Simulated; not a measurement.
# K_Al (−1) in a 80-atom cell of Al2O3 (R-3c), part 2 of 2

Aim: the structure, spin and electronic states of K_Al in Al2O3 (R-3c) with charge −1. The model is a cell of 80 host atoms with 1 Al taken out and 1 K put in.

Plane-wave PAW DFT, PBEsol; relaxation and single points of a defect supercell at fixed charge in a uniform background.

So far: Starting point; Geometry, PBEsol.

## Step 2: Geometry, PBEsol (continued)

Level of this step: plane-wave PAW DFT, PBEsol; relaxation of all atoms of a defect supercell at fixed charge in a uniform background; PAW set soft_1.

The steps of the relaxation:

| step | energy less that of the first step (eV) | largest force component (eV/Å) |
| --- | --- | --- |
| 1 | 0.0000 | 7.8242 |
| 2 | -6.3726 | 3.4608 |
| 3 | -8.6950 | 1.1014 |
| 4 | -9.0706 | 0.7727 |
| 5 | -9.1803 | 0.1708 |
| 6 | -9.1870 | 0.1834 |
| 7 | -9.1954 | 0.0372 |
| 8 | -9.1977 | 0.0449 |
| 9 | -8.9377 | 1.3830 |
| 10 | -8.7559 | 0.8811 |
| 11 | -9.2028 | 0.0813 |
| 12 | -9.2033 | 0.0502 |
| 13 | -9.2044 | 0.0199 |
| 14 | -9.2044 | 0.0199 |
| 15 | -9.2047 | 0.0128 |

Relaxation steps 9, 10 were tried and not accepted.

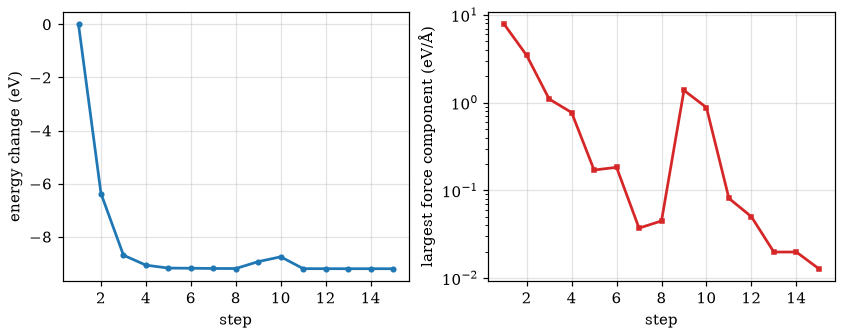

Energy and largest force along the relaxation.

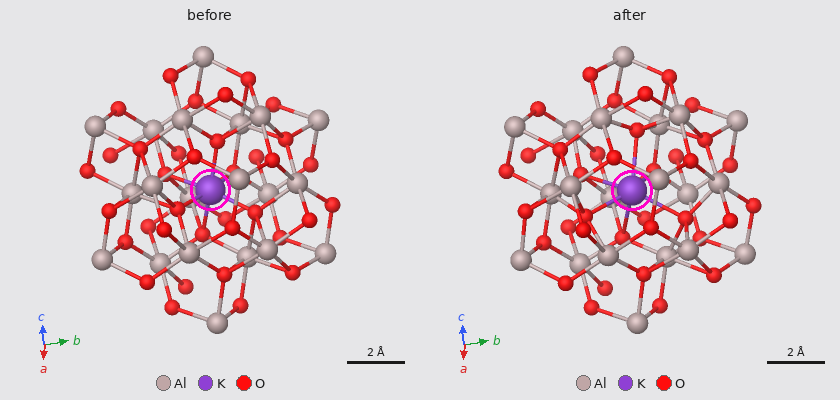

Before and after: the atoms that start within 5 Å of the centre. K2, which moves most, is ringed if it is among them.

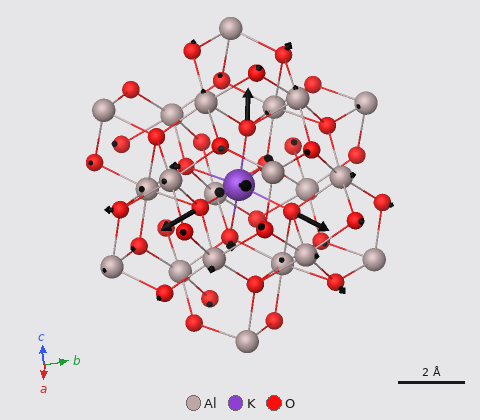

Displacements in the relaxation from the typed sites near the centre, exaggerated, the mean shift taken out; the longest in the cell stands for 0.53 Å.

The atoms that moved most (Å, from the sites as typed, ahead of the random displacement, the mean shift of all atoms taken out):

| atom | dx | dy | dz | length |
| --- | --- | --- | --- | --- |
| K2 | 0.087 | 0.019 | 0.520 | 0.528 |
| O49 | 0.513 | -0.025 | 0.025 | 0.514 |
| O26 | -0.229 | 0.379 | 0.015 | 0.443 |
| O20 | -0.225 | -0.340 | 0.029 | 0.408 |
| Al1 | 0.001 | 0.002 | 0.157 | 0.157 |
| O47 | 0.015 | 0.109 | -0.107 | 0.153 |
| O18 | 0.090 | -0.064 | -0.102 | 0.150 |
| O25 | -0.086 | -0.035 | -0.090 | 0.129 |

The largest force component ends at 0.0128 eV/Å, within the tolerance of 0.02 eV/Å. The energy fell by 9.20 eV, counted from the randomly displaced start.

Neighbours of K2 at the end:

| atom | distance (Å) |
| --- | --- |
| O49 | 2.118 |
| O26 | 2.152 |
| O20 | 2.162 |
| O47 | 2.467 |
| O18 | 2.481 |
| O25 | 2.535 |
| O65 | 2.871 |
| O57 | 2.903 |
| Al53 | 2.910 |
| Al63 | 2.921 |

## Step 3: Levels and charges at this geometry

Defect states can disperse in a cell of this size, so the energy is taken again at a 2×2×2 shifted mesh, on the relaxed structure. This run also reports how far each state near the gap is spread, and the spin density at the nuclei.

The sampling is now a 2×2×2 shifted mesh.

qm1_M1.point/input.yaml

```yaml
crystal:
  checkpoint: "../qm1_M1.relax.run"
  host: checkpoint
total_charge: -1
basis:
  ecutwfc: 420
  xc_grid: 2
hamiltonian:
  xc: pbesol
  pseudopotentials: { kind: paw, paw: { folder: soft_1 }, xc_functional: pbe }
kpoints:
  mp_grid: { grid: [2, 2, 2], shift: [0.5, 0.5, 0.5] }
magnetization:
  spin_polarized: true
  initial_magnetization: 1
  spin_locking: { lock_magnetization: hard }
scf:
  occupations: { method: fermi_dirac, width: 0.01 }
  max_iter: 60
output:
  forces: true
  eigenvalues: true
  charged_corrections:
    epsilon: [3.29, 3.29, 3.26]
    static_epsilon: [9.66, 9.66, 11.75]
    defect_position: [0.426023, 0.426023, 0.426023]
  eigenstates: { localisation: true }
  populations: true
  efg: {}
checkpoint:
  read: "../qm1_M1.relax.run"
  write: "../qm1_M1.point.run"
  compress: false
  write_wavefunctions: false
  write_every: 100000
```

On the command line:

```bash
dft run input.yaml --threads 4 --pin off --max-ram 7536MiB --backend cpu --events-out ev --progress --plain --runs-dir out
```

Numbers of over 12 decimals in the logs are rounded to 6 here.

The program printed:

```text
[...]
crystal.checkpoint: the structure is that of <dir>, a `relax` run, at its step 15: its result, under pbesol at a charge of -1 e; 80 atoms read, 0 with a starting moment; crystal.structure_sha256 for this input is
[...]
Crystal: 80 atoms, lattice volume = 684.717 Å³
Basis set: ecut = 420 eV, 13355 PW (Γ), exchange–correlation on 144×144×144 points (8 copies of the dense FFT grid, shifted against one another)
Bands: 276, of which v1, the nominal top of the filled ones, is band 196 counted from 1 (195 counted from 0)
Symmetry: 1 space group operations
[...]
k-points: 4 of 8 (time reversal used)
[...]
Stability of the state it starts from, as read at its close in the collinear treatment: not read negative (Ritz values of 1 − χ₀K, real part plus size of imaginary part, from 0.99 to 1.0, by its mixing steps under no symmetry); [...]
Starting moments: Σ|m| = 1 μB on 80 of 80 sites; this step starts from the density that it was given
[...]
iter 1 solved again at ethr=6.56e-5 eV; its pass at ethr=3.10e-3 eV (dr2=2.57e-1 eV) is discarded
[...]
SCF iter  13: F=-44803.337666 eV  HF=-44803.337666 eV  |F-HF|=1.94e-9  |Δ(HF+E_count)|=   1.14e-9  Δρ=4.50e-7 (↑7.00e-8 ↓4.50e-7)  dr2=2.31e-9  dr2_m=2.62e-10  M=1.000 μB ∫|m|=1.072 μB  ethr=6.61e-12  ⟨swp⟩=2.0  Hψ=3612  notcnv=0
SCF 1 converged in 13 iterations: F = -44803.337666 eV  dr2 = 2.31e-9
[...]
SCF converged after 13 iterations
[...]
Magnetization: 1.0000 μB (196.0000 up, 195.0000 down)
Absolute magnetization: 1.0732 μB (∫|ρ↑−ρ↓|, with the PAW one-centre terms)
[...]
Per-site moments (μB) at R_I (Å): [(-0.000120129, 0.778523), (0.048262, 0.873471), (-1.5800803797120705e-5, 0.765943), [... 77 left out ...]
Free energy (F): -44803.337666 eV
[...]
Internal energy: -44803.334974 eV  (E = F + TS)
E sigma→0 (E₀):  -44803.336320 eV
Entropy (-TS):   -0.002692 eV (-0.034 meV/atom)
Fermi energy:    8.410702 (↑ 11.099377, ↓ 8.410702) eV
[...]
--- Forces (eV/Å), atoms counted from 1 ---
  atom   1  Al     0.00941252    -0.01728499     0.00717442
  atom   2  K     -0.32152143    -0.06010753    -0.02223175
  [... 15 atoms left out ...]
  atom  18  O     -0.00998139    -0.00082655    -0.00174451
  [... 1 atom left out ...]
  atom  20  O     -0.05317185    -0.08412788    -0.05440435
  [... 4 atoms left out ...]
  atom  25  O      0.00158504     0.00474370     0.02168344
  atom  26  O      0.10488265     0.08381026    -0.01766262
  [... 6 atoms left out ...]
  atom  33  Al    -0.05847796     0.09097007    -0.14776776
  [... 13 atoms left out ...]
  atom  47  O     -0.00022893    -0.01257694     0.00747669
  [... 1 atom left out ...]
  atom  49  O     -0.07415611     0.02843877     0.05966123
  [... 13 atoms left out ...]
  atom  63  Al    -0.00168910     0.00373944     0.03034323
  [... 17 atoms left out ...]
  max |Σ_I F_I| component: 4.16e-5 eV/Å
--- PAW observables at the nuclei: V_zz in 10²¹ V/m², potentials from the cell's mean, atoms counted from 1 ---
  atom   1  Al V_zz =    +0.360029   η = 0.1363   by run symmetry: allowed
            electrostatic potential = -1231.993523 V   contact ρ = 10081.534700 e/Å³   contact ρ_s (e/Å³): all electrons -0.005794, valence -0.005902
  atom   2  K  V_zz =    -2.574383   η = 0.5050   by run symmetry: allowed
[...]
atom  18  O  V_zz =    -5.418937   η = 0.6115   by run symmetry: allowed
[...]
atom  20  O  V_zz =    +3.610291   η = 0.9576   by run symmetry: allowed
[...]
atom  25  O  V_zz =    -5.193175   η = 0.5938   by run symmetry: allowed
[...]
atom  26  O  V_zz =    +3.406803   η = 0.7925   by run symmetry: allowed
[...]
atom  33  Al V_zz =    +0.990785   η = 0.8934   by run symmetry: allowed
[...]
atom  47  O  V_zz =    -5.429867   η = 0.6199   by run symmetry: allowed
[...]
atom  49  O  V_zz =    -2.916702   η = 0.9288   by run symmetry: allowed
[...]
atom  63  Al V_zz =    +0.958922   η = 0.8566   by run symmetry: allowed
[...]
F Makov-Payne    = n/a  (the rows are of the electrons' constant alone; dft place-levels tells what screens the charge)
[...]
--- Band table (eV; the first three rows and the last of 8) ---
[...]
[... further k-points left out ...]
--- Löwdin populations: 80 sites ---
  site symbol       q [e]    m [muB]
     0     Al      1.7797    -0.0007
     1      K      8.0192     0.0425
  [... 15 atoms left out ...]
    17      O      6.8299     0.0116
  [... 1 atom left out ...]
    19      O      6.8155     0.1266
  [... 4 atoms left out ...]
    24      O      6.8262     0.0155
    25      O      6.7963     0.1621
  [... 6 atoms left out ...]
    32     Al      1.7617    -0.0028
  [... 13 atoms left out ...]
    46      O      6.8319     0.0103
  [... 1 atom left out ...]
    48      O      6.7259     0.3046
  [... 13 atoms left out ...]
    62     Al      1.7635    -0.0031
  [... 17 atoms left out ...]
  spilling = 0.008105 (of n_electrons = 391.000000)
```

It took 3.1 min on 4 threads of Arm Neoverse V1, shared host; peak memory 4 GiB; 12 min of CPU time.

Under PBEsol at a 2×2×2 shifted mesh the largest force component on this structure is 0.32 eV/Å, so it isn't at rest in these settings.

States next to the filling edge at the first k-point, on the run's own zero (eigenstates.tsv). The participation number counts the atoms that a state is spread over, of 80; bands count from 0.

| spin | band | energy (eV) | occupation | participation | largest share on | share |
| --- | --- | --- | --- | --- | --- | --- |
| down | 188 | 7.449 | 1.00 | 47.8 | O46 | 0.04 |
| down | 189 | 7.482 | 1.00 | 38.4 | O6 | 0.05 |
| down | 190 | 7.685 | 1.00 | 17.5 | O20 | 0.13 |
| down | 191 | 7.792 | 1.00 | 9.5 | O47 | 0.20 |
| down | 192 | 7.862 | 1.00 | 8.8 | O18 | 0.21 |
| down | 193 | 7.945 | 1.00 | 12.7 | O25 | 0.17 |
| down | 194 | 8.424 | 0.22 | 6.5 | O20 | 0.27 |
| down | 195 | 8.621 | 0.00 | 5.7 | O49 | 0.34 |
| down | 196 | 14.028 | 0.00 | 77.0 | O65 | 0.02 |
| down | 197 | 15.491 | 0.00 | 77.1 | O50 | 0.02 |
| down | 198 | 16.411 | 0.00 | 64.6 | O50 | 0.03 |
| up | 190 | 7.468 | 1.00 | 36.8 | O20 | 0.06 |
| up | 191 | 7.735 | 1.00 | 12.2 | O47 | 0.18 |
| up | 192 | 7.810 | 1.00 | 8.8 | O18 | 0.27 |
| up | 193 | 7.852 | 1.00 | 6.0 | O25 | 0.37 |
| up | 194 | 8.137 | 1.00 | 10.6 | O20 | 0.20 |
| up | 195 | 8.180 | 1.00 | 9.5 | O26 | 0.25 |
| up | 196 | 14.019 | 0.00 | 77.1 | O65 | 0.02 |
| up | 197 | 15.482 | 0.00 | 77.1 | O50 | 0.02 |
| up | 198 | 16.406 | 0.00 | 64.5 | O50 | 0.03 |
| up | 199 | 16.581 | 0.00 | 61.0 | O50 | 0.04 |
| up | 200 | 16.606 | 0.00 | 61.3 | O16 | 0.04 |

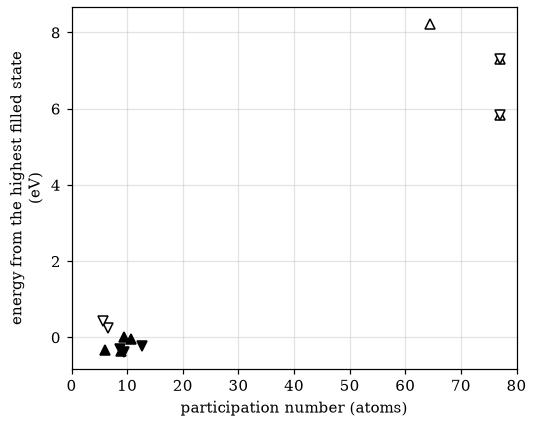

States next to the filling edge at the first k-point: energy against spread. Filled marks are occupied, open marks empty; triangles up and down are the spins.

Valence electrons by atom (Löwdin), nearest atoms first, with the excess over far atoms of the same element, which can also hold differences between inequivalent host sites (the log counts sites from 0):

| atom | distance from the centre (Å) | electrons | excess |
| --- | --- | --- | --- |
| K2 | 0.52 | 8.019 | - |
| O25 | 2.10 | 6.826 | 0.048 |
| O18 | 2.12 | 6.830 | 0.052 |
| O47 | 2.13 | 6.832 | 0.054 |
| O20 | 2.24 | 6.816 | 0.037 |
| O26 | 2.27 | 6.796 | 0.018 |
| O49 | 2.34 | 6.726 | -0.052 |
| Al1 | 2.51 | 1.780 | 0.029 |

The largest moments in the atoms' spheres: O49 0.25, O80 0.14, O26 0.13, O20 0.10, O79 0.06, O76 0.06 μB.

Isotropic hyperfine couplings from the contact spin densities (Fermi contact term with core polarisation, no dipolar part), the largest:

| atom | isotope | distance from the centre (Å) | contact spin density (e/Å³) | A (MHz) |
| --- | --- | --- | --- | --- |
| O49 | 17O | 2.34 | 0.158 | -14.2 |
| Al71 | 27Al | 5.76 | -0.0812 | -14.0 |
| O80 | 17O | 4.26 | 0.138 | -12.4 |
| Al54 | 27Al | 3.55 | -0.0657 | -11.4 |
| Al53 | 27Al | 2.82 | -0.0462 | -8.0 |
| Al41 | 27Al | 3.32 | -0.0449 | -7.8 |
| Al64 | 27Al | 3.53 | -0.0354 | -6.1 |
| O26 | 17O | 2.27 | 0.0652 | -5.9 |
| Al34 | 27Al | 3.53 | -0.0292 | -5.0 |
| Al21 | 27Al | 3.29 | -0.0278 | -4.8 |

From the caveats of place-levels on the PBEsol run of this state at a 2×2×2 shifted mesh, each cut to its opening words:

- charge −1 (1 μB): it parts from the run at its places by a charge that spreads by about 2.3 Å along one vector (1.4 Å or more is wide), by its potential at epsilon [3.29, 3.29, [...]
- charge −1 (1 μB): its alignment with the host at atomic sites is doubtful: the mean over the far sites moves by -0.0962 eV from their farther parts to their nearer, more than [...]
- charge −1 (1 μB): its displacements don't fall off away from the defect: farther atoms stand 0.022 Å off the host's places

## Step 4: Outcome

```
charge                                                                 : −1
total moment                                                           : 1.00 μB, locked in the input
energy gained in the first finished relaxation of this state as set up : 9.20 eV, from the randomly displaced start
largest displacement from the ideal sites                              : 0.53 Å
neighbours of K2                                                       : O 2.12, O 2.15, O 2.16, O 2.47, O 2.48, O 2.53 Å
correction by place-levels, image charge and alignment (PBEsol)        : 0.17 eV
move of K2 off its site                                                : 0.53 Å
states at the filling edge                                             : filled in part
largest moment in an atom's sphere                                     : 0.25 μB on O49
```

At charge −1 the cell relaxes by 9.20 eV from its start (a figure that depends in part on that start) in its first finished relaxation; after the last one (PBEsol) atoms stand up to 0.53 Å from the ideal sites. place-levels (PBEsol) holds charge −1 at 1 μB, and puts (0/−1) at 0.96 eV and (−1/−2) at 1.64 eV above the valence top, with a gap of 6.04 eV. The energy fell by 9.205 eV from the randomly displaced start; against the sites as typed, K2 ends farthest off, by 0.53 Å, once the mean shift is taken out. Against a neutral run at the same places, place-levels reads the difference in charge as wide (2.25 Å where it is widest against the cell, wide from 1.36 Å); the carrier so read can be that of either run. Under PBEsol at a 2×2×2 shifted mesh, some levels at the filling edge are filled in part, under a smearing of 0.01 eV. Limits: PBEsol makes the gap too small and tends to spread out bound carriers; force components of up to 0.32 eV/Å remain in a run at the final settings.

[Logs are printed without paths, hosts, clocks, repeated set-up lines and the standing remarks that a program may print on its own settings, such as how far it seeks lower states.]

[Hosts, paths, dates, database ids (printed as entryN), source tags and the programs' standing remarks are cut or masked in the printed files.]

[A defect's name tells the site on which it was built; relaxed atoms can leave that site.]

[For some hosts the program warned that the k-mesh of the response run may be too coarse for force constants and the static dielectric constant; such warnings are not shown here.]
